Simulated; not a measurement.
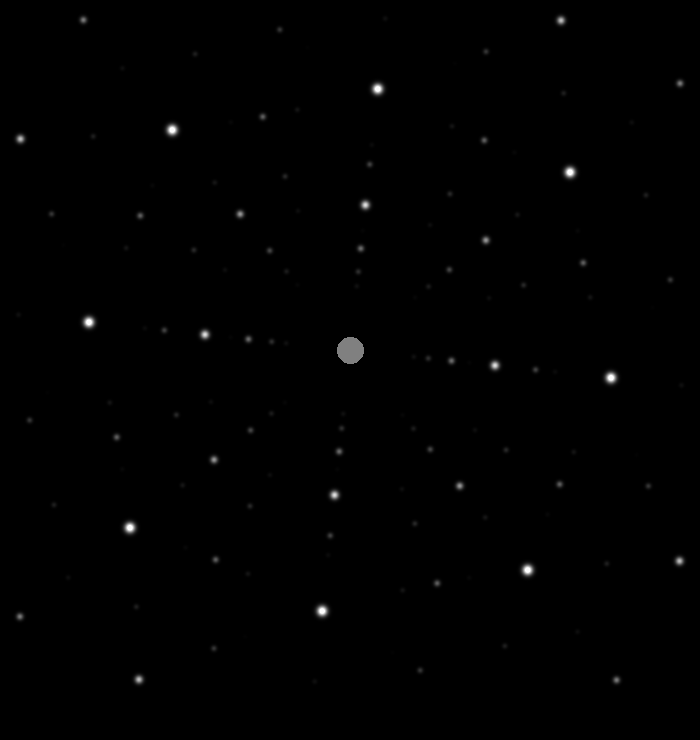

Simulated back-reflection Laue pattern (white X-rays, 0.45 to 2.2 Å, flat plate covering ±45° about the beam, kinematic intensities, seen from the source).

> Which symmetry elements lie along the beam?

4mm: a fourfold axis with mirror lines.

The crystal is Fe, space group Im-3m (No. 229), a = 2.83 Å. Structure: the geometry relaxed with the program, DFT PBE, scalar-relativistic, plane waves, PAW.

> Which direction points towards the source?

[001] or one equivalent to it by a rotation of the Laue group. In Laue class m-3m no other family of directions with a member of indices 0 and ±1 has this symmetry.

Cost: the PBE cell relaxation behind this took 9.5 min (wall time) on one thread (processor not recorded). The program was a development build.
